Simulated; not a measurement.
# Monolayer SrHI: bands and energy distribution curves

A single sheet of SrHI, cut from the crystal (space group P4/nmm), with relaxed atoms (a = 4.371 Å in the plane). On the left, the states along lines of the zone; on the right, cuts at fixed wave vector, each scaled to its own maximum. Taken from an LDA calculation by the program (a plane-wave cutoff of 420 eV and 6 × 6 × 1 k-points). Zero is the highest filled state on the path.

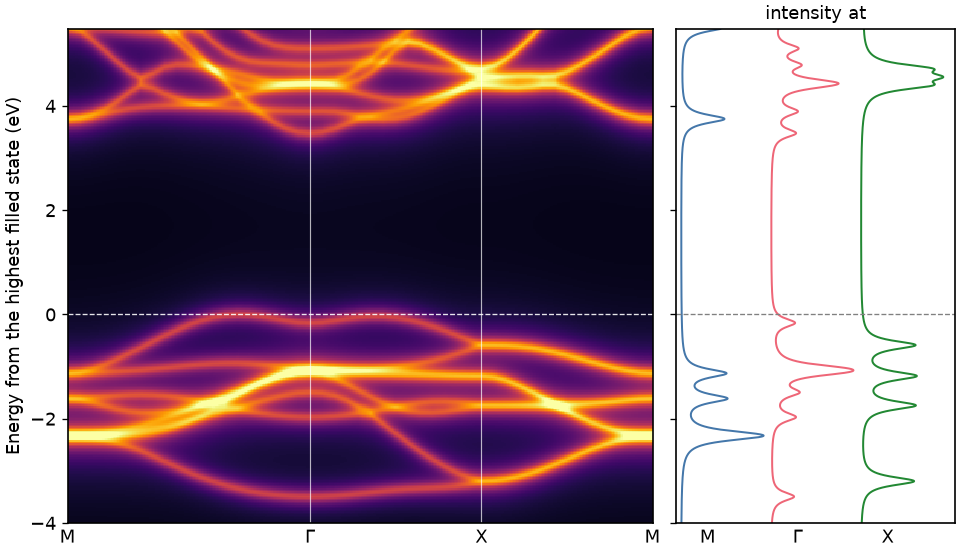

The highest filled state on the path lies between Γ and M, about 30 % of the way from Γ, the lowest empty one at Γ: an indirect gap of 3.47 eV, with 3.64 eV for the smallest vertical step, at Γ. Read downwards, the filled peaks at M begin at −1.13, −1.61 and −2.33 eV.

For this picture levels are drawn 200 meV wide (full width at half height), and joined by number between the computed points, so a crossing can look like a narrow gap; bright means much weight. Kohn–Sham levels stand in for the energies that photoemission would measure, and matrix elements, which fade or hide some bands in a real spectrum, are left out. Photoemission itself sees only the part below zero. Whether SrHI takes this crystal structure at room conditions isn't tested here. Gaps from this functional are too small as a rule. Spin–orbit coupling is left out; with I it would split and shift some states.

Run time: 7 s on 4 threads of AMD EPYC 9R14 (Zen 4), shared host (SCF, states at listed k-points, fields at the nuclei and DOS, LDA, SrHI, 6 atoms, k-mesh 6×6×1, cutoff 420 eV).
